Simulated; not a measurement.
# Ag₃PO₄: crystal structure

Ag₃PO₄, trigonal, space group R3c (No. 161), a = 8.391 Å and c = 10.607 Å. The picture shows the structure after relaxing cell and atoms with PBEsol.

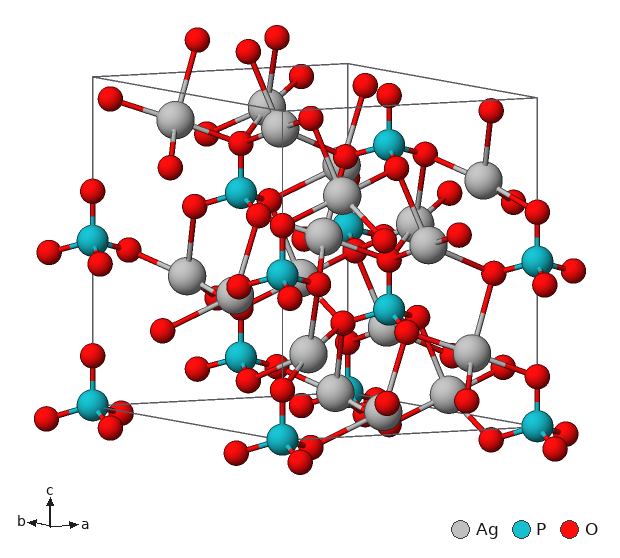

The frame is the conventional cell. Atoms beyond the cell are drawn where they complete the neighbours of those inside.

Around each Ag lie four O, two at 2.17–2.23 Å and two at 2.55–2.65 Å. Each P has four O neighbours, 1.55–1.59 Å away, at the corners of a tetrahedron. No two PO₄ tetrahedra have an atom in common. Each O is bound to three Ag and one P. The bonds link all atoms into one three-dimensional net.

The conventional cell holds 6 formula units in 646.7 Å³, which makes a density of 6.45 g/cm³. Whether Ag₃PO₄ takes this structure at room conditions isn't tested here.

Measured cost: 51 s on 4 threads of AMD EPYC 9R45 (Zen 5), shared host (cell relaxation, PBEsol, Ag3PO4, 16 atoms, k-mesh 5×5×5, cutoff 420 eV).
